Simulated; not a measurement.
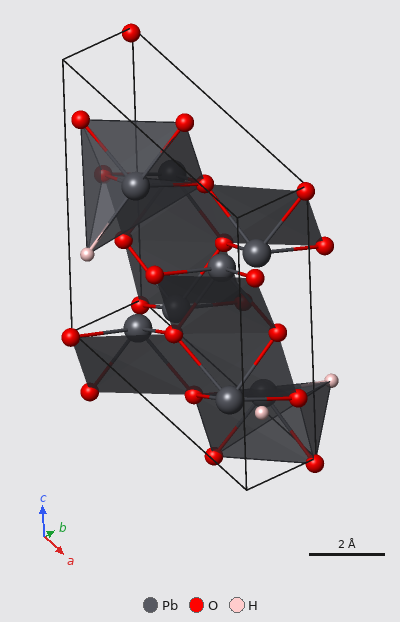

Fig. 1: The structure (polyhedral view of the cell of the calculation, seen slightly off an axis; polyhedra are completed across the faces of the cell).

**Single-point calculation of Pb8HO8 (part 1 of 2)**

The run: single-point calculation of Pb8HO8 (defect cell, 17 atoms in the cell). Method and program: DFT, PBE, dispersion d3bj, plane waves, PAW, spin-polarised.

The structure derives from an entry of the Crystallography Open Database.

Log
```
Engine: dft, x86_64-unknown-linux-gnu
Pseudopotentials: kind: paw
Pseudopotential: Pb, paw, valence charge 14, recommended cutoff 420 eV (normal), Pb.paw
Pseudopotential: O, paw, valence charge 6, recommended cutoff 420 eV (normal), O.paw
Pseudopotential: H, paw, valence charge 1, recommended cutoff 420 eV (normal), H.paw
Functional definition: PBE
  parameter kappa = 0.804
  parameter beta = 0.06672455060314922
  exchange = pbe_x(kappa = kappa, mu = beta*pi^2/3)
  correlation = pbe_c(beta = beta)
Crystal: 17 atoms, lattice volume = 325.129 Å³
Basis set: ecut = 420 eV, 6389 PW (Γ), exchange–correlation on 108×108×108 points (8 copies of the dense FFT grid, shifted against one another)
Bands: 98, of which v1, the nominal top of the filled ones, is band 81 counted from 1 (80 counted from 0)
Symmetry: 1 space group operations
Space group: P1 (ITA 1), of the structure as read, at distance tolerance 6.9e-5 Å
Magnetic group: BNS 1.1 (UNI 1), of the structure as read, at distance tolerance 6.9e-5 Å
k-points: 14 of 27 (time reversal used)
Non-local potential: Pb, projectors of the file, l = 0: 2, l = 1: 2, l = 2: 2, l = 3: 2
Non-local potential: O, projectors of the file, l = 0: 2, l = 1: 2, l = 2: 1
Non-local potential: H, projectors of the file, l = 0: 2, l = 1: 1
PAW form: soft (Blöchl's): semilocal exchange-correlation on the pseudo side does not see the compensation charge
PAW one-centre angular grid: Pb, 590 points (default); XC on 64 Gauss nodes
PAW one-centre angular grid: O, 110 points (default); XC on 64 Gauss nodes
PAW one-centre angular grid: H, 110 points (default); XC on 64 Gauss nodes
Initial density: superposition of atomic densities (chi_scale 0.1, normalization cell, long waves kept (reshape's long-wave potential 0.13 eV rms))
Starting moments: Σ|m| = 1 μB on 1 of 17 sites
Initial wavefunctions: pseudopotential atomic-orbital guess
Functional: x = pbe(κ = 0.804, μ = 0.2195149727645171), c = pbe(β = 0.06672455060314922)
spin=Collinear: LDOS preconditioning applied to the charge; magnetization (m = ρ↑ − ρ↓) channel mixes plain (no charge-response kernel on spin).
SCF iter   1: F=—  HF=-99807.594506 eV  |F-HF|=—  |Δ(HF+E_count)|=         —  Δρ=2.29e-2 (↑2.29e-2 ↓2.20e-2)  dr2=7.74e0  dr2_m=4.46e-2  M=1.000 μB ∫|m|=1.056 μB  β_m=0.30  ethr=3.10e-3  ⟨swp⟩=6.2  Hψ=11010  notcnv=0  defer=61
SCF iter   2: F=—  HF=-99806.154261 eV  |F-HF|=—  |Δ(HF+E_count)|=    1.44e0  Δρ=1.37e-2 (↑1.19e-2 ↓1.37e-2)  dr2=1.72e0  dr2_m=4.14e-2  M=0.988 μB ∫|m|=1.047 μB  β_m=0.30  ethr=3.10e-3  ⟨swp⟩=3.5  Hψ=5621  notcnv=0  defer=305
spin-set hold released at iteration 2 (site moments show no strong build): the magnetisation degrees of freedom join the quasi-Newton model from the next iteration; the mixer history was kept
SCF iter   3: F=—  HF=-99806.045379 eV  |F-HF|=—  |Δ(HF+E_count)|=   1.09e-1  Δρ=9.42e-3 (↑6.47e-3 ↓9.42e-3)  dr2=5.47e-1  dr2_m=2.92e-2  M=0.926 μB ∫|m|=0.990 μB  β_m=0.30  ethr=1.07e-3  ⟨swp⟩=3.0  Hψ=4806  notcnv=0  defer=305
SCF iter   4: F=—  HF=-99806.109117 eV  |F-HF|=—  |Δ(HF+E_count)|=   6.37e-2  Δρ=5.23e-3 (↑2.47e-3 ↓5.23e-3)  dr2=1.88e-1  dr2_m=1.30e-2  M=0.918 μB ∫|m|=0.990 μB  β_m=0.50  ethr=3.40e-4  ⟨swp⟩=2.5  Hψ=3947  notcnv=0  defer=305
SCF iter   5: F=—  HF=-99806.119824 eV  |F-HF|=—  |Δ(HF+E_count)|=   1.07e-2  Δρ=2.66e-3 (↑1.22e-3 ↓2.66e-3)  dr2=6.97e-2  dr2_m=2.07e-3  M=0.852 μB ∫|m|=0.938 μB  β_m=0.65  ethr=1.16e-4  ⟨swp⟩=2.3  Hψ=3367  notcnv=0  defer=305
SCF iter   6: F=—  HF=-99806.112928 eV  |F-HF|=—  |Δ(HF+E_count)|=   6.90e-3  Δρ=1.29e-3 (↑1.09e-3 ↓1.29e-3)  dr2=2.70e-2  dr2_m=6.91e-5  M=0.852 μB ∫|m|=0.935 μB  β_m=0.73  ethr=4.33e-5  ⟨swp⟩=2.1  Hψ=3092  notcnv=0  defer=308
SCF iter   7: F=—  HF=-99806.108022 eV  |F-HF|=—  |Δ(HF+E_count)|=   4.91e-3  Δρ=7.68e-4 (↑7.68e-4 ↓6.37e-4)  dr2=7.00e-3  dr2_m=3.25e-4  M=0.798 μB ∫|m|=0.878 μB  β_m=0.64  ethr=1.68e-5  ⟨swp⟩=2.1  Hψ=3454  notcnv=0  defer=308
SCF iter   8: F=—  HF=-99806.107025 eV  |F-HF|=—  |Δ(HF+E_count)|=   9.97e-4  Δρ=4.30e-4 (↑4.30e-4 ↓3.16e-4)  dr2=6.42e-4  dr2_m=2.89e-4  M=0.780 μB ∫|m|=0.858 μB  β_m=0.80  ethr=4.35e-6  ⟨swp⟩=2.2  Hψ=3674  notcnv=0  defer=308
SCF iter   9: F=—  HF=-99806.107238 eV  |F-HF|=—  |Δ(HF+E_count)|=   2.13e-4  Δρ=1.41e-4 (↑1.41e-4 ↓8.83e-5)  dr2=8.72e-5  dr2_m=2.63e-5  M=0.771 μB ∫|m|=0.842 μB  β_m=0.87  ethr=3.99e-7  ⟨swp⟩=2.5  Hψ=4663  notcnv=0  defer=308
SCF iter  10: F=—  HF=-99806.107149 eV  |F-HF|=—  |Δ(HF+E_count)|=   8.94e-5  Δρ=5.86e-5 (↑5.86e-5 ↓4.75e-5)  dr2=3.58e-5  dr2_m=2.42e-6  M=0.766 μB ∫|m|=0.835 μB  β_m=0.73  ethr=5.41e-8  ⟨swp⟩=2.0  Hψ=4833  notcnv=0  defer=308
SCF iter  11: F=—  HF=-99806.107141 eV  |F-HF|=—  |Δ(HF+E_count)|=   7.32e-6  Δρ=4.53e-5 (↑4.53e-5 ↓2.83e-5)  dr2=8.88e-6  dr2_m=2.94e-6  M=0.762 μB ∫|m|=0.831 μB  β_m=0.84  ethr=2.23e-8  ⟨swp⟩=2.0  Hψ=4472  notcnv=0  defer=308
SCF iter  12: F=—  HF=-99806.107151 eV  |F-HF|=—  |Δ(HF+E_count)|=   1.02e-5  Δρ=7.62e-5 (↑7.62e-5 ↓5.32e-5)  dr2=8.22e-6  dr2_m=1.12e-5  M=0.751 μB ∫|m|=0.820 μB  β_m=0.84  ethr=5.52e-9  ⟨swp⟩=2.3  Hψ=3930  notcnv=0  defer=308
SCF iter  13: F=—  HF=-99806.107198 eV  |F-HF|=—  |Δ(HF+E_count)|=   4.66e-5  Δρ=1.60e-4 (↑1.60e-4 ↓1.17e-4)  dr2=1.84e-5  dr2_m=5.41e-5  M=0.727 μB ∫|m|=0.796 μB  β_m=0.92  ethr=5.11e-9  ⟨swp⟩=2.8  Hψ=4809  notcnv=0  defer=308  recentre
SCF iter  14: F=-99806.107247 eV  HF=-99806.107205 eV  |F-HF|=4.17e-5  |Δ(HF+E_count)|=   7.25e-6  Δρ=1.65e-4 (↑1.65e-4 ↓1.30e-4)  dr2=1.91e-5  dr2_m=6.10e-5  M=0.725 μB ∫|m|=0.794 μB  β_m=0.96  ethr=5.11e-9  ⟨swp⟩=2.0  Hψ=4689  notcnv=0  defer=308
SCF iter  15: F=-99806.107529 eV  HF=-99806.107356 eV  |F-HF|=1.73e-4  |Δ(HF+E_count)|=   1.51e-4  Δρ=2.91e-4 (↑2.91e-4 ↓2.43e-4)  dr2=3.06e-5  dr2_m=2.06e-4  M=0.686 μB ∫|m|=0.755 μB  β_m=0.98  ethr=5.11e-9  ⟨swp⟩=3.0  Hψ=5381  notcnv=0  defer=308
SCF iter  16: F=-99806.108461 eV  HF=-99806.107885 eV  |F-HF|=5.76e-4  |Δ(HF+E_count)|=   5.29e-4  Δρ=4.96e-4 (↑4.96e-4 ↓4.30e-4)  dr2=4.14e-5  dr2_m=6.26e-4  M=0.617 μB ∫|m|=0.687 μB  β_m=0.99  ethr=5.11e-9  ⟨swp⟩=3.8  Hψ=5671  notcnv=0  defer=308
SCF iter  17: F=-99806.109783 eV  HF=-99806.109295 eV  |F-HF|=4.88e-4  |Δ(HF+E_count)|=   1.41e-3  Δρ=4.41e-4 (↑4.41e-4 ↓4.29e-4)  dr2=5.74e-5  dr2_m=5.47e-4  M=0.557 μB ∫|m|=0.622 μB  β_m=0.98  ethr=5.11e-9  ⟨swp⟩=4.0  Hψ=6631  notcnv=0  defer=308
SCF iter  18: F=-99806.109256 eV  HF=-99806.109926 eV  |F-HF|=6.70e-4  |Δ(HF+E_count)|=   6.32e-4  Δρ=4.75e-4 (↑4.75e-4 ↓3.43e-4)  dr2=1.07e-3  dr2_m=3.29e-4  M=0.556 μB ∫|m|=0.602 μB  β_m=0.99  ethr=5.11e-9  ⟨swp⟩=5.0  Hψ=8031  notcnv=0  defer=308  recentre
SCF iter  19: F=-99806.107742 eV  HF=-99806.107480 eV  |F-HF|=2.63e-4  |Δ(HF+E_count)|=   2.45e-3  Δρ=3.74e-4 (↑3.74e-4 ↓3.10e-4)  dr2=6.42e-5  dr2_m=3.33e-4  M=0.665 μB ∫|m|=0.735 μB  β_m=0.99  ethr=5.11e-9  ⟨swp⟩=5.7  Hψ=8956  notcnv=0  defer=308  recentre
SCF iter  20: F=-99806.109433 eV  HF=-99806.108751 eV  |F-HF|=6.82e-4  |Δ(HF+E_count)|=   1.27e-3  Δρ=5.94e-4 (↑5.94e-4 ↓5.12e-4)  dr2=1.58e-4  dr2_m=8.67e-4  M=0.567 μB ∫|m|=0.635 μB  β_m=0.31  ethr=5.11e-9  ⟨swp⟩=3.9  Hψ=6514  notcnv=0  defer=308  recentre
SCF iter  21: F=-99806.109830 eV  HF=-99806.109305 eV  |F-HF|=5.25e-4  |Δ(HF+E_count)|=   5.54e-4  Δρ=4.83e-4 (↑4.83e-4 ↓4.24e-4)  dr2=4.02e-5  dr2_m=5.96e-4  M=0.557 μB ∫|m|=0.622 μB  β_m=0.23  ethr=5.11e-9  ⟨swp⟩=3.8  Hψ=5580  notcnv=0  defer=308
SCF iter  22: F=-99806.109982 eV  HF=-99806.109755 eV  |F-HF|=2.27e-4  |Δ(HF+E_count)|=   4.51e-4  Δρ=3.02e-4 (↑3.02e-4 ↓2.92e-4)  dr2=1.73e-5  dr2_m=2.56e-4  M=0.556 μB ∫|m|=0.616 μB  β_m=0.45  ethr=5.11e-9  ⟨swp⟩=3.7  Hψ=5628  notcnv=0  defer=308
SCF iter  23: F=-99806.110006 eV  HF=-99806.110105 eV  |F-HF|=9.93e-5  |Δ(HF+E_count)|=   3.50e-4  Δρ=1.00e-4 (↑9.63e-5 ↓1.00e-4)  dr2=1.18e-4  dr2_m=9.52e-6  M=0.556 μB ∫|m|=0.609 μB  β_m=0.43  ethr=5.11e-9  ⟨swp⟩=3.8  Hψ=6128  notcnv=0  defer=308
SCF iter  24: F=-99806.110053 eV  HF=-99806.109964 eV  |F-HF|=8.84e-5  |Δ(HF+E_count)|=   1.41e-4  Δρ=2.06e-4 (↑2.06e-4 ↓1.85e-4)  dr2=1.67e-5  dr2_m=1.09e-4  M=0.556 μB ∫|m|=0.614 μB  β_m=0.72  ethr=5.11e-9  ⟨swp⟩=3.8  Hψ=5618  notcnv=0  defer=308
SCF iter  25: F=-99806.110100 eV  HF=-99806.110100 eV  |F-HF|=8.48e-7  |Δ(HF+E_count)|=   1.36e-4  Δρ=2.73e-5 (↑2.73e-5 ↓1.46e-5)  dr2=2.37e-6  dr2_m=9.70e-7  M=0.556 μB ∫|m|=0.608 μB  β_m=0.86  ethr=5.11e-9  ⟨swp⟩=3.8  Hψ=5765  notcnv=0  defer=308
SCF iter  26: F=-99806.110100 eV  HF=-99806.110101 eV  |F-HF|=1.04e-6  |Δ(HF+E_count)|=   9.32e-7  Δρ=1.34e-5 (↑7.69e-6 ↓1.34e-5)  dr2=1.49e-6  dr2_m=1.27e-7  M=0.556 μB ∫|m|=0.609 μB  β_m=0.78  ethr=1.47e-9  ⟨swp⟩=2.5  Hψ=4007  notcnv=0  defer=308
SCF iter  27: F=-99806.110101 eV  HF=-99806.110101 eV  |F-HF|=6.25e-7  |Δ(HF+E_count)|=   3.28e-8  Δρ=7.46e-6 (↑5.66e-6 ↓7.46e-6)  dr2=7.73e-7  dr2_m=1.11e-8  M=0.556 μB ∫|m|=0.609 μB  β_m=0.66  ethr=9.28e-10  ⟨swp⟩=2.0  Hψ=3235  notcnv=0  defer=308
SCF iter  28: F=-99806.110101 eV  HF=-99806.110101 eV  |F-HF|=9.01e-8  |Δ(HF+E_count)|=   1.25e-7  Δρ=2.78e-6 (↑2.78e-6 ↓2.75e-6)  dr2=1.16e-7  dr2_m=3.01e-9  M=0.556 μB ∫|m|=0.609 μB  β_m=0.59  ethr=4.80e-10  ⟨swp⟩=2.0  Hψ=3165  notcnv=0  defer=308
SCF iter  29: F=-99806.110101 eV  HF=-99806.110101 eV  |F-HF|=5.84e-9  |Δ(HF+E_count)|=   2.77e-8  Δρ=1.69e-6 (↑1.69e-6 ↓1.31e-6)  dr2=1.38e-8  dr2_m=4.38e-9  M=0.556 μB ∫|m|=0.609 μB  β_m=0.72  ethr=6.21e-11  ⟨swp⟩=12.7  Hψ=13462  notcnv=0
SCF iter  30: F=-99806.110101 eV  HF=-99806.110101 eV  |F-HF|=2.05e-9  |Δ(HF+E_count)|=   3.36e-9  Δρ=6.88e-7 (↑6.88e-7 ↓5.83e-7)  dr2=2.90e-9  dr2_m=6.13e-10  M=0.556 μB ∫|m|=0.609 μB  β_m=0.73  ethr=8.58e-12  ⟨swp⟩=3.4  Hψ=6044  notcnv=0
SCF iter  31: F=-99806.110101 eV  HF=-99806.110101 eV  |F-HF|=1.67e-9  |Δ(HF+E_count)|=  4.07e-10  Δρ=4.02e-7 (↑3.74e-7 ↓4.02e-7)  dr2=1.88e-9  dr2_m=5.97e-11  M=0.556 μB ∫|m|=0.609 μB  ethr=1.80e-12  ⟨swp⟩=3.0  Hψ=5884  notcnv=0
SCF 1 converged in 31 iterations: F = -99806.110101 eV  dr2 = 1.88e-9
  greatest PAW one-centre occupation: 0.983 electrons in one spin orbital (limit 2), on the Pb atom at site 6 (counted from 0), in its partial waves of l = 2
```

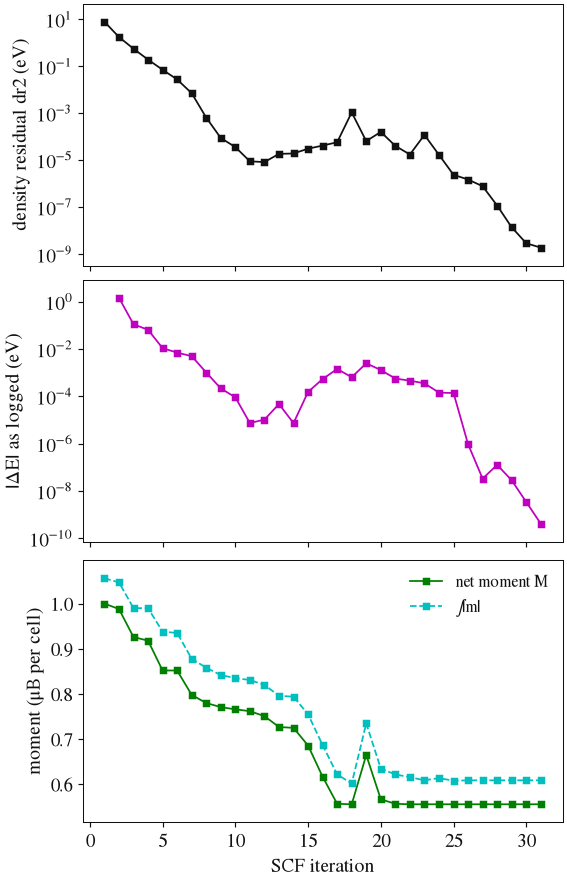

Fig. 2: Convergence of the self-consistent field: density residual dr2, size of the energy change and magnetic moment against the SCF iteration. The residual falls unevenly and jumps up by a factor of two or more 4 times on the way down. The net moment goes from 1.0 to 0.6 μB per cell.

```
at 7 of the mixer's solves, the last at iteration 22, it left a direction of its history that read negative out of its fit and stepped the other way along it
SCF converged after 31 iterations
Magnetization: 0.5556 μB (80.7778 up, 80.2222 down)
Absolute magnetization: 0.5965 μB (∫|ρ↑−ρ↓|, with the PAW one-centre terms)
Spin contamination: 0.0041 ħ² per cell (⟨S²⟩ above its minimum at these occupations)
Per-site moments (μB) at R_I (Å): [(0.013881486777490133, 0.9651806552644007), (0.001136285887853254, 0.9599546347979869), (0.0159278476452458, 0.9637220800352697), (0.0010603443156913673, 0.9604926158304319), (0.001113210244166957, 0.959736386815799), (0.01315920313899178, 0.9661623362969681), (0.0170001355052931, 0.9633459869954653), (0.0009241841942173722, 0.9608098325391067), (-0.0011505053650328202, 0.959736386815799), (-0.0011571501708819874, 0.9599546347979869), (0.10779485064497682, 0.9726666258518972), (0.0034459547549014116, 0.9605499738276193), (0.028208867161536144, 0.963950938796973), (0.022293999045731813, 0.9651806552644007), (0.026050378309297132, 0.9633459869954653), (0.02418815101208938, 0.9637220800352697), (0.18432046078195416, 0.970258401580874)]
Free energy (F): -99806.110101 eV
Harris-Foulkes:  -99806.110101 eV  (|F-HF|=1.67e-9)
Internal energy: -99806.109144 eV  (E = F + TS)
E sigma→0 (E₀):  -99806.109622 eV
Entropy (-TS):   -0.000958 eV (-0.056 meV/atom)
Fermi energy:    8.528308 eV
```

The run behind this (17 atoms in its input) took 3.2 min of wall time on 4 threads of AMD EPYC 7571, with a peak memory of 1.4 GiB. The command was `dft run input.yaml --threads 4 --pin off --max-ram 8192MiB --backend cpu --events-out ev --progress --plain --runs-dir out`. The host was shared, and the program was a development build.
